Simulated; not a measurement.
## The self-interstitial S_i (6-fold void) in CdS (P6_3mc) at charge −1

How does the lattice of CdS (P6_3mc) respond to S_i (6-fold void) at charge −1, and which states lie at the filling edge? The model is a cell of 72 host atoms with 1 S put in.

Program: an electronic-structure code. Level of theory: plane-wave PAW DFT, r2SCAN; relaxation and single points of a defect supercell at fixed charge in a uniform background. Results are calculated unless marked as measured.

### 1. The starting structure

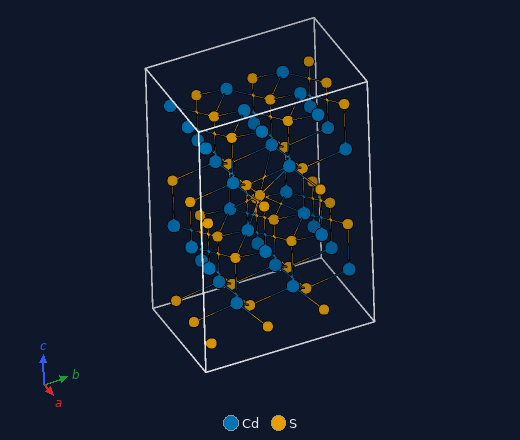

Start, viewed slightly off an axis; cadmium blue, sulfur orange. Bonds to atoms that aren't drawn are left out.

The cell holds 73 atoms: 36 Cd and 37 S. Cell: a = 12.492 Å, b = 12.492 Å, c = 13.535 Å, α = 90.0°, β = 90.0°, γ = 120.0°. It derives from CdS (space group P6_3mc). Nearest the centre at fractional (0.667, 0.667, 0.094): S73 at 0.00 Å, Cd66 at 2.72 Å, S68 at 2.72 Å, S60 at 2.72 Å, Cd58 at 2.72 Å, S36 at 2.72 Å, Cd34 at 2.72 Å, Cd65 at 3.20 Å. The cell carries charge −1.

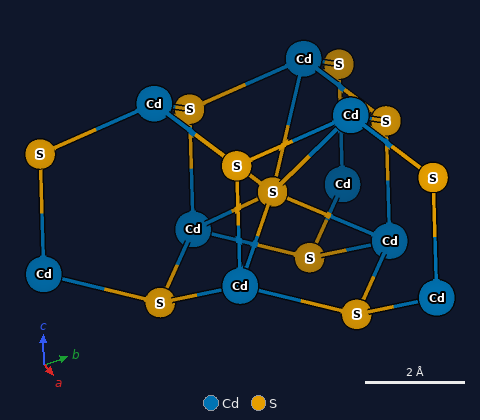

The atoms within 5 Å of the centre.

Screening for the image-charge correction: ε∞ = (6.29, 6.29, 6.38), ε0 = (9.82, 9.82, 10.49), computed on the host (DFPT, PBEsol, on the r2SCAN cell), and a cell off the functional's own equilibrium shifts the ionic part.

The cell's shortest repeat is 12.5 Å.

The total moment is held at 1 μB.

### 2. Relaxation, r2SCAN

Each atom starts 0.05 Å or so off its site in a random direction: a symmetric start keeps its symmetry, and would miss off-centre moves and Jahn–Teller distortions. Forces are taken at one point at (¼, ¼, ¼). The cell holds 1 electron more than the neutral one, with a uniform background that keeps it neutral on the whole. The electron count is odd, so at least one spin is unpaired; this run locks the moment at 1 μB.

qm1_M1.relax/input.yaml

```yaml
crystal:
  lattice:
    - [12.49167632, -9.0e-08, 0.0]
    - [-6.24583809, 10.81810907, 0.0]
    - [0.0, 0.0, 13.53501317]
  atoms:
    - { symbol: Cd, position: [0.22222222, 0.11111111, 0.25005262] }
    - { symbol: Cd, position: [0.11111111, 0.22222222, 5.262e-05] }
    - { symbol: S, position: [0.22222222, 0.11111111, 0.43844738] }
    - { symbol: S, position: [0.11111111, 0.22222222, 0.18844738] }
    - { symbol: Cd, position: [0.22222222, 0.11111111, 0.75005262] }
    - { symbol: Cd, position: [0.11111111, 0.22222222, 0.50005262] }
    - { symbol: S, position: [0.22222222, 0.11111111, 0.93844738] }
    - { symbol: S, position: [0.11111111, 0.22222222, 0.68844738] }
    - { symbol: Cd, position: [0.22222222, 0.44444444, 0.25005262] }
    - { symbol: Cd, position: [0.11111111, 0.55555556, 5.262e-05] }
    - { symbol: S, position: [0.22222222, 0.44444444, 0.43844738] }
    - { symbol: S, position: [0.11111111, 0.55555556, 0.18844738] }
    - { symbol: Cd, position: [0.22222222, 0.44444444, 0.75005262] }
    - { symbol: Cd, position: [0.11111111, 0.55555556, 0.50005262] }
    - { symbol: S, position: [0.22222222, 0.44444444, 0.93844738] }
    - { symbol: S, position: [0.11111111, 0.55555556, 0.68844738] }
    - { symbol: Cd, position: [0.22222222, 0.77777778, 0.25005262] }
    - { symbol: Cd, position: [0.11111111, 0.88888889, 5.262e-05] }
    - { symbol: S, position: [0.22222222, 0.77777778, 0.43844738] }
    - { symbol: S, position: [0.11111111, 0.88888889, 0.18844738] }
    - { symbol: Cd, position: [0.22222222, 0.77777778, 0.75005262] }
    - { symbol: Cd, position: [0.11111111, 0.88888889, 0.50005262] }
    - { symbol: S, position: [0.22222222, 0.77777778, 0.93844738] }
    - { symbol: S, position: [0.11111111, 0.88888889, 0.68844738] }
    - { symbol: Cd, position: [0.55555556, 0.11111111, 0.25005262] }
    - { symbol: Cd, position: [0.44444444, 0.22222222, 5.262e-05] }
    - { symbol: S, position: [0.55555556, 0.11111111, 0.43844738] }
    - { symbol: S, position: [0.44444444, 0.22222222, 0.18844738] }
    - { symbol: Cd, position: [0.55555556, 0.11111111, 0.75005262] }
    - { symbol: Cd, position: [0.44444444, 0.22222222, 0.50005262] }
    - { symbol: S, position: [0.55555556, 0.11111111, 0.93844738] }
    - { symbol: S, position: [0.44444444, 0.22222222, 0.68844738] }
    - { symbol: Cd, position: [0.55555556, 0.44444444, 0.25005262] }
    - { symbol: Cd, position: [0.44444444, 0.55555556, 5.262e-05] }
    - { symbol: S, position: [0.55555556, 0.44444444, 0.43844738] }
    - { symbol: S, position: [0.44444444, 0.55555556, 0.18844738] }
    - { symbol: Cd, position: [0.55555556, 0.44444444, 0.75005262] }
    - { symbol: Cd, position: [0.44444444, 0.55555556, 0.50005262] }
    - { symbol: S, position: [0.55555556, 0.44444444, 0.93844738] }
    - { symbol: S, position: [0.44444444, 0.55555556, 0.68844738] }
    - { symbol: Cd, position: [0.55555556, 0.77777778, 0.25005262] }
    - { symbol: Cd, position: [0.44444444, 0.88888889, 5.262e-05] }
    - { symbol: S, position: [0.55555556, 0.77777778, 0.43844738] }
    - { symbol: S, position: [0.44444444, 0.88888889, 0.18844738] }
    - { symbol: Cd, position: [0.55555556, 0.77777778, 0.75005262] }
    - { symbol: Cd, position: [0.44444444, 0.88888889, 0.50005262] }
    - { symbol: S, position: [0.55555556, 0.77777778, 0.93844738] }
    - { symbol: S, position: [0.44444444, 0.88888889, 0.68844738] }
    - { symbol: Cd, position: [0.88888889, 0.11111111, 0.25005262] }
    - { symbol: Cd, position: [0.77777778, 0.22222222, 5.262e-05] }
    - { symbol: S, position: [0.88888889, 0.11111111, 0.43844738] }
    - { symbol: S, position: [0.77777778, 0.22222222, 0.18844738] }
    - { symbol: Cd, position: [0.88888889, 0.11111111, 0.75005262] }
    - { symbol: Cd, position: [0.77777778, 0.22222222, 0.50005262] }
    - { symbol: S, position: [0.88888889, 0.11111111, 0.93844738] }
    - { symbol: S, position: [0.77777778, 0.22222222, 0.68844738] }
    - { symbol: Cd, position: [0.88888889, 0.44444444, 0.25005262] }
    - { symbol: Cd, position: [0.77777778, 0.55555556, 5.262e-05] }
    - { symbol: S, position: [0.88888889, 0.44444444, 0.43844738] }
    - { symbol: S, position: [0.77777778, 0.55555556, 0.18844738] }
    - { symbol: Cd, position: [0.88888889, 0.44444444, 0.75005262] }
    - { symbol: Cd, position: [0.77777778, 0.55555556, 0.50005262] }
    - { symbol: S, position: [0.88888889, 0.44444444, 0.93844738] }
    - { symbol: S, position: [0.77777778, 0.55555556, 0.68844738] }
    - { symbol: Cd, position: [0.88888889, 0.77777778, 0.25005262] }
    - { symbol: Cd, position: [0.77777778, 0.88888889, 5.262e-05] }
    - { symbol: S, position: [0.88888889, 0.77777778, 0.43844738] }
    - { symbol: S, position: [0.77777778, 0.88888889, 0.18844738] }
    - { symbol: Cd, position: [0.88888889, 0.77777778, 0.75005262] }
    - { symbol: Cd, position: [0.77777778, 0.88888889, 0.50005262] }
    - { symbol: S, position: [0.88888889, 0.77777778, 0.93844738] }
    - { symbol: S, position: [0.77777778, 0.88888889, 0.68844738] }
    - { symbol: S, position: [0.666667, 0.666667, 0.09425] }
  host:
    repeats: [3, 3, 2]
    atoms:
      - { symbol: Cd, position: [0.66666667, 0.33333333, 0.50010523] }
      - { symbol: Cd, position: [0.33333333, 0.66666667, 0.00010523] }
      - { symbol: S, position: [0.66666667, 0.33333333, 0.87689477] }
      - { symbol: S, position: [0.33333333, 0.66666667, 0.37689477] }
total_charge: -1
basis:
  ecutwfc: 500
  xc_grid: 2
hamiltonian:
  xc: r2scan
  pseudopotentials: { kind: paw, paw: { folder: soft_1 } }
kpoints:
  mp_grid: { grid: [1, 1, 1], shift: [0.25, 0.25, 0.25] }
magnetization:
  spin_polarized: true
  initial_magnetization: 1
  spin_locking: { lock_magnetization: hard }
scf:
  occupations: { method: fixed }
  max_iter: 100
output:
  forces: true
  charged_corrections:
    epsilon: [6.29, 6.29, 6.38]
    static_epsilon: [9.82, 9.82, 10.49]
    defect_position: [0.666667, 0.666667, 0.09425]
relax:
  f_tol: 0.02
  max_steps: 80
  random_displacement: { amplitude: 0.05, seed: 8271 }
checkpoint:
  write: "../qm1_M1.relax.run"
  compress: false
  write_wavefunctions: true
  write_every: 100000
```

Launch:

```bash
$ dft run input.yaml --threads 5 --pin off --max-ram 37683MiB --backend cuda --events-out ev --progress --plain --runs-dir out
```

Numbers of over 12 decimals in the logs are rounded to 6 here.

Output:

```text
[... repeated set-up lines and file paths are left out, and long positions are rounded to six places ...]
Warning: This run holds its total moment fixed (magnetization.spin_locking.lock_magnetization: hard) and mixes its density by anderson or broyden (scf.mixing.algorithm, typed or taken by auto). [...]
Engine: dft, x86_64-unknown-linux-gnu
Pseudopotentials: kind: paw
Pseudopotential: Cd, paw, valence charge 20, recommended cutoff 500 eV (meta_gga), soft_1/Cd.paw
Pseudopotential: S, paw, valence charge 6, recommended cutoff 500 eV (meta_gga), soft_1/S.paw
Functional definition: r2SCAN
  parameter k0 = 0.174
  parameter k1 = 0.065
  parameter a1 = 4.9479
  exchange = r2scan_x(k0 = k0, k1 = k1, a1 = a1)
  correlation = r2scan_c
device memory: the entry about to start is reckoned to put 13.9 GiB on a device that reports 61.9 GiB free
GPU FFT provider: cuFFT
GPU libraries: cuBLAS 13.8.2, cuFFT 12.4.0, cuSOLVER 12.3.4
Crystal: 73 atoms, lattice volume = 1829.072 Å³
Basis set: ecut = 500 eV, 46549 PW (Γ), exchange–correlation on 192×192×200 points (8 copies of the dense FFT grid, shifted against one another)
Bands: 567, of which v1, the nominal top of the filled ones, is band 472 counted from 1 (471 counted from 0)
Symmetry: 1 space group operations
k-points: 1
Non-local potential: Cd, projectors of the file, l = 0: 3, l = 1: 2, l = 2: 2, l = 3: 1
Non-local potential: S, projectors of the file, l = 0: 2, l = 1: 2, l = 2: 1
PAW form: soft (Blöchl's): semilocal exchange-correlation on the pseudo side does not see the compensation charge
PAW frozen core: Cd, regenerated for the run's functional (the file was generated under x = pbe(κ = 0.804, μ = 0.219515), c = pbe(β = 0.066725))
PAW frozen core: S, regenerated for the run's functional (the file was generated under x = pbe(κ = 0.804, μ = 0.219515), c = pbe(β = 0.066725))
PAW one-centre angular grid: Cd, 590 points (default); XC on 160 Gauss nodes
PAW one-centre angular grid: S, 302 points (default); XC on 160 Gauss nodes
Initial density: superposition of atomic densities (chi_scale 0.1, normalization cell, long waves kept (reshape's long-wave potential 0.17 eV rms))
Starting moments: Σ|m| = 1 μB on 73 of 73 sites
Initial wavefunctions: pseudopotential atomic-orbital guess
GPU buffer pool allocated for 921600 grid points (all kernels)
GPU transforms: local potential and band sums: pruned to the plane-wave sphere, on 96×96×100
Functional: x = r2scan, c = r2scan; τ floored in thin density (d = 2e-4 eV/Å³)
iter 1 solved again at ethr=1.34e-3 eV; its pass at ethr=3.10e-3 eV (dr2=1.27e1 eV) is discarded
SCF iter   1: F=—  HF=-331217.438336 eV  |F-HF|=—  |Δ(HF+E_count)|=         —  Δρ=1.52e-2 (↑1.45e-2 ↓1.52e-2)  dr2=1.26e1  dr2_τ=1.67e-1  dr2_m=9.53e-2  M=1.000 μB ∫|m|=1.063 μB  β_m=1.20  ethr=1.34e-3  ⟨swp⟩=1.0  Hψ=4526  notcnv=0  defer=182
preconditioner: auto → Resta (q_TF=auto, 2.443 Å⁻¹)  ε∞=4.4  [insulator: Δε(μ)=0.318 eV  Ē_g=12.115 eV  n_scr=442 (ndim 8)  ℏωp=22.2 eV  f_vac=0.077  ε∞_Penn≈4.4]
spin=Collinear: Resta preconditioning applied to the charge; magnetization (m = ρ↑ − ρ↓) channel mixes plain (no charge-response kernel on spin).
SCF iter   2: F=—  HF=-331217.921798 eV  |F-HF|=—  |Δ(HF+E_count)|=   4.83e-1  Δρ=1.04e-2 (↑1.04e-2 ↓1.04e-2)  dr2=6.36e0  dr2_τ=9.97e-2  dr2_m=3.66e-3  M=1.000 μB ∫|m|=1.171 μB  β_m=1.20  ethr=1.34e-3  ⟨swp⟩=2.5  Hψ=1577  notcnv=0  defer=186  κ⁻¹=1.0e0(r=1)
SCF iter   3: F=—  HF=-331218.449750 eV  |F-HF|=—  |Δ(HF+E_count)|=   5.28e-1  Δρ=4.27e-3 (↑4.27e-3 ↓4.18e-3)  dr2=1.03e0  dr2_τ=8.87e-3  dr2_m=4.20e-3  M=1.000 μB ∫|m|=1.249 μB  β_m=1.20  ethr=6.74e-4  ⟨swp⟩=3.0  Hψ=1768  notcnv=0  defer=187  κ⁻¹=8.3e-2(r=2)
SCF iter   4: F=—  HF=-331218.640364 eV  |F-HF|=—  |Δ(HF+E_count)|=   1.91e-1  Δρ=1.93e-3 (↑1.85e-3 ↓1.93e-3)  dr2=2.03e-1  dr2_τ=1.68e-3  dr2_m=6.83e-4  M=1.000 μB ∫|m|=1.194 μB  β_m=1.20  ethr=1.10e-4  ⟨swp⟩=2.5  Hψ=1612  notcnv=0  defer=187  κ⁻¹=1.7e-2(r=3)
SCF iter   5: F=—  HF=-331218.681723 eV  |F-HF|=—  |Δ(HF+E_count)|=   4.14e-2  Δρ=7.34e-4 (↑7.34e-4 ↓7.32e-4)  dr2=3.37e-2  dr2_τ=2.57e-4  dr2_m=6.28e-4  M=1.000 μB ∫|m|=1.174 μB  β_m=1.20  ethr=2.15e-5  ⟨swp⟩=2.5  Hψ=1612  notcnv=0  defer=187  κ⁻¹=2.6e-3(r=4)
SCF iter   6: F=—  HF=-331218.674565 eV  |F-HF|=—  |Δ(HF+E_count)|=   7.16e-3  Δρ=4.30e-4 (↑4.30e-4 ↓4.09e-4)  dr2=1.02e-2  dr2_τ=8.59e-5  dr2_m=1.53e-4  M=1.000 μB ∫|m|=1.186 μB  β_m=1.20  ethr=3.57e-6  ⟨swp⟩=2.5  Hψ=1766  notcnv=0  defer=187  κ⁻¹=1.2e-3(r=5)
SCF iter   7: F=—  HF=-331218.668816 eV  |F-HF|=—  |Δ(HF+E_count)|=   5.75e-3  Δρ=2.04e-4 (↑1.98e-4 ↓2.04e-4)  dr2=2.15e-3  dr2_τ=2.79e-5  dr2_m=3.85e-5  M=1.000 μB ∫|m|=1.188 μB  β_m=1.20  ethr=1.08e-6  ⟨swp⟩=2.0  Hψ=1611  notcnv=0  defer=187  κ⁻¹=1.6e-4(r=6)
SCF iter   8: F=—  HF=-331218.690892 eV  |F-HF|=—  |Δ(HF+E_count)|=   2.21e-2  Δρ=1.11e-4 (↑1.06e-4 ↓1.11e-4)  dr2=8.21e-4  dr2_τ=6.59e-6  dr2_m=3.99e-6  M=1.000 μB ∫|m|=1.183 μB  β_m=1.20  ethr=2.28e-7  ⟨swp⟩=2.5  Hψ=1700  notcnv=0  defer=182  κ⁻¹=3.2e-5(r=7)
[...]
relax step  15: F+E_penalty+E_count = -331220.61955055 eV  Δ(F+E_penalty+E_count) = -8.933e-4 eV  max|allowed force component| = 1.901e-2 eV/Å  Δτ_max = 0.0183 Å  (10 SCF iters, accepted)
NSCF: frozen V_eff on 1 k-points
the band table was solved once a step of the walk had ended and its energy, with any forces and stress, was formed, with the checks that follow a solve (5479 applications of the Hamiltonian). They found nothing against the state; [...]
iter 1 solved again at ethr=2.13e-12 eV; its pass at ethr=3.10e-3 eV (dr2=2.01e-8 eV) is discarded
SCF iter   1: F=—  HF=-331220.619550 eV  |F-HF|=—  |Δ(HF+E_count)|=         —  Δρ=6.46e-7 (↑6.39e-7 ↓6.46e-7)  dr2=2.01e-8  dr2_τ=1.90e-10  dr2_m=1.67e-10  M=1.000 μB ∫|m|=1.192 μB  β_m=1.20  ethr=2.13e-12  ⟨swp⟩=2.0  Hψ=4095  notcnv=0
SCF iter   2: F=-331220.619550 eV  HF=-331220.619550 eV  |F-HF|=7.28e-9  |Δ(HF+E_count)|=   5.94e-9  Δρ=4.81e-7 (↑4.76e-7 ↓4.81e-7)  dr2=1.26e-8  dr2_τ=1.03e-10  dr2_m=1.04e-11  M=1.000 μB ∫|m|=1.192 μB  ethr=2.13e-12  ⟨swp⟩=3.0  Hψ=2701  notcnv=0
SCF 16 converged in 2 iterations: F = -331220.619550 eV  dr2 = 1.26e-8
NSCF: frozen V_eff on 1 k-points
the band table was solved once a step of the walk had ended and its energy, with any forces and stress, was formed, with the checks that follow a solve (4038 applications of the Hamiltonian). They found nothing against the state; [...]
SCF converged after 2 iterations
Stability not checked: this state was not tested for a lower state beside it, because the mixer in use, unlike msr1, does not test its closes by its own steps (another_mixer; see scf.mixing.algorithm and scf.lower_state_search)
Magnetization: 1.0000 μB (472.0000 up, 471.0000 down)
Absolute magnetization: 1.1942 μB (∫|ρ↑−ρ↓|, with the PAW one-centre terms)
Spin contamination: 0.0062 ħ² per cell (⟨S²⟩ above its minimum at these occupations)
Per-site moments (μB) at R_I (Å): [(-0.00016971, 1.047977), (-2.3825769899781582e-5, 1.045755), (0.000490814, 1.043374), [... 70 left out ...]
Free energy (F): -331220.619550 eV
Harris-Foulkes:  -331220.619550 eV  (|F-HF|=7.28e-9)
Internal energy: -331220.619550 eV  (E = F + TS)
E sigma→0 (E₀):  -331220.619550 eV
Fermi energy:    7.329462 (↑ 7.329462, ↓ 6.887840) eV
--- Per-component energies (eV) ---
  E_band       = -19360.496474
  E_kinetic    = 19767.533695
  E_local      = -146913.885186  (includes V_loc(G=0)·N_el)
  E_nonlocal   = 5649.237187
  E_hartree    = 66891.159611
  E_xc         = -8461.355064
  E_vxc        = -11100.255819  (∫ρ·V_xc dr)
  E_paw        = -171220.385871  (= ΣΔE_a)
  E_vpaw       = -21236.475149  (= ΣTr[D̂ρ^β])
  E_aug_tail   = 0.000431  (compensation charges beyond the density's cutoff)
  E_vtau       = 691.030724  (kinetic-family band-sum trace: ∫τ·v_τ [+ j·A + Jᵃ·Aᵃ] dr)
  E_ewald      = -96908.531454
  E_core_change = -24.392899  (= ΣΔE_core)
  E_smearing   = -0.000000  (= −TS)
  E_closure    = -0.000000  (closes the sum)
  E_deformation_potential = -12.605779  (in the stress; not in F)
  Σ components = -331220.619550   (vs F -331220.619550, Δ=0.00e0)
--- Forces (eV/Å), atoms counted from 1 ---
  atom   1  Cd    -0.00100371     0.00095570     0.00130941
  atom   2  Cd    -0.00266234     0.00109974    -0.00435065
  [... 31 atoms left out ...]
  atom  34  Cd    -0.00347807    -0.00044678     0.00048597
  [... 1 atom left out ...]
  atom  36  S      0.01582126     0.00793695    -0.00957424
  [... 4 atoms left out ...]
  atom  41  Cd     0.00394438    -0.00296519    -0.00064651
  [... 16 atoms left out ...]
  atom  58  Cd    -0.00008838    -0.00007019    -0.00466863
  [... 1 atom left out ...]
  atom  60  S     -0.00800094     0.00422829    -0.00792257
  [... 4 atoms left out ...]
  atom  65  Cd    -0.00068232     0.00328557    -0.00189777
  atom  66  Cd    -0.00157038     0.00248039     0.00096210
  [... 1 atom left out ...]
  atom  68  S      0.00281362    -0.01901244    -0.01062865
  [... 2 atoms left out ...]
  atom  71  S     -0.00180041     0.00272593     0.00773349
  [... 1 atom left out ...]
  atom  73  S     -0.01058169     0.00829402     0.01106231
  max |Σ_I F_I| component: 4.29e-4 eV/Å
--- Charged-cell corrections in eV (Makov–Payne, q = -1.000 e, ε = [9.820, 9.820, 10.490]) ---
  F (periodic)     = -331220.619550  (uncorrected; the corrections below are reported, never added to it)
  E_corr1          = +0.166944  (monopole, q²α_M/2ε̄L, of the cell on which ε is isotropic)
  F Makov-Payne    = -331220.452606  (F + E_corr1; no measured alignment; for a localised charge, not one spread in a band: unchecked)
  no potential alignment in this run, which stands beside a crystal: run the host's input off dft write-host-input, and read the two finished runs by dft place-levels (neither reads a slab, a wire or a sheet, whose cell leaves a vacuum)
--- Band table (eV) ---
  k-point 0 ↑: bands = ["-97.7014", "-97.7005", "-97.6993", "-97.6992", [... 559 left out ...] "13.9777", "14.0296", "14.0627", "14.1005"]
  k-point 0 ↓: bands = ["-97.7014", "-97.7005", "-97.6993", "-97.6992", [... 559 left out ...] "13.9875", "14.0349", "14.0696", "14.1138"]
--- Relaxed structure (15 steps of the walk, 14 accepted, 0 SCFs on fresh bases) ---
  F+E_penalty+E_count = -331220.61955055 eV   max|allowed force component| = 1.901e-2 eV/Å
  atoms:
    - { symbol: Cd, position: [0.220498, 0.112957, 0.244916] }
    - { symbol: Cd, position: [0.109377, 0.224044, -0.000637] }
    [... 31 atoms left out ...]
    - { symbol: Cd, position: [0.462155, 0.555181, 0.007315] }
    [... 1 atom left out ...]
    - { symbol: S, position: [0.429015, 0.556241, 0.194250] }
    [... 4 atoms left out ...]
    - { symbol: Cd, position: [0.553420, 0.779875, 0.247544] }
    [... 16 atoms left out ...]
    - { symbol: Cd, position: [0.778415, 0.554918, -0.030200] }
    [... 1 atom left out ...]
    - { symbol: S, position: [0.788256, 0.545194, 0.271753] }
    [... 4 atoms left out ...]
    - { symbol: Cd, position: [0.881498, 0.780507, 0.247900] }
    - { symbol: Cd, position: [0.778173, 0.871211, 0.007292] }
    [... 1 atom left out ...]
    - { symbol: S, position: [0.777029, 0.904233, 0.194272] }
    [... 2 atoms left out ...]
    - { symbol: S, position: [0.898589, 0.785440, 0.916758] }
    [... 1 atom left out ...]
    - { symbol: S, position: [0.709039, 0.624294, 0.112905] }
```

The job ended after 53 s (1 × NVIDIA H100 80GB HBM3 with 5 threads of AMD EPYC 7R13 (Zen 3), shared host; peak memory 4.8 GiB).

(Part 1 of 2 ends here.)

[Logs are printed without paths, hosts, clocks, repeated set-up lines and the standing remarks that a program may print on its own settings, such as how far it seeks lower states.]

[Hosts, paths, dates, database ids (printed as entryN), source tags and the programs' standing remarks are cut or masked in the printed files.]

[A defect's name tells the site on which it was built; relaxed atoms can leave that site.]

[For some hosts the program warned that the k-mesh of the response run may be too coarse for force constants and the static dielectric constant; such warnings are not shown here.]
